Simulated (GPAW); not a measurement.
# What local fields do to CsBr

CsBr in the cubic space group Pm3̄m, with a = 4.286 Å. GPAW computed the response with LDA, in the random-phase approximation with local fields, on a mesh of 12 × 12 × 12 k-points, with Lorentzian lines of 0.20 eV full width, widened afterwards by a Gaussian of 0.29 eV to dampen the ripples of the k-mesh.

The dashed curve comes from the same bands and matrix elements, but takes the inner field as uniform.

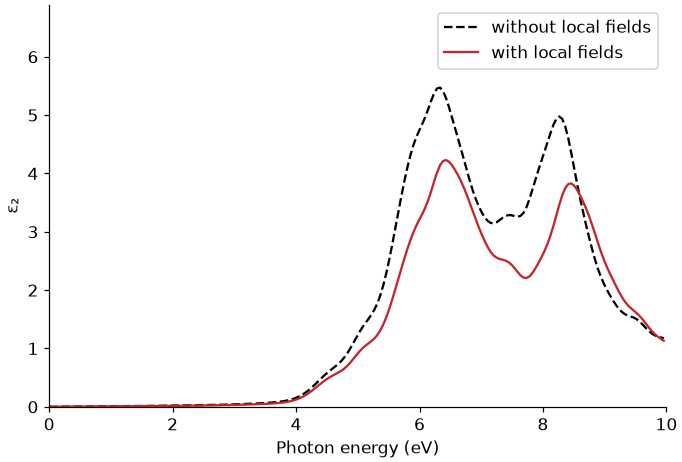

Local fields take the electrons' dielectric constant ε∞ from 3.51 to 2.97, a change of −15.3 %. Over the range shown they shrink the area under ε₂ by 20 %. The tallest peak of ε₂ stays near 6.4 eV while its height goes from 5.47 to 4.23.

Small bumps, above all near the onset, can be left over from the k-mesh. The attraction between electron and hole is left out; with a gap this wide it binds excitons that shape the first part of a measured spectrum. Since LDA tends to underestimate gaps, a measured spectrum probably starts at higher energy, and what the run absorbs below the true gap is an error of the functional.

Wall times in the study that this comes from, which may hold more runs than are used here (GPAW, LDA, CsBr, 2 atoms, cutoff 450 eV), all on 1 thread of Arm Neoverse V1, shared host:

| run | k-mesh | local-field cutoff | wall time |
| --- | --- | --- | --- |
| SCF | 5×5×5 | – | 3.5 s |
| states at fixed density | 12×12×12 | – | 2.8 min |
| dielectric function | 12×12×12 | 60 eV | 21 s |

Each time is that of one step. Some steps read the files of earlier runs, which need not all be listed here.
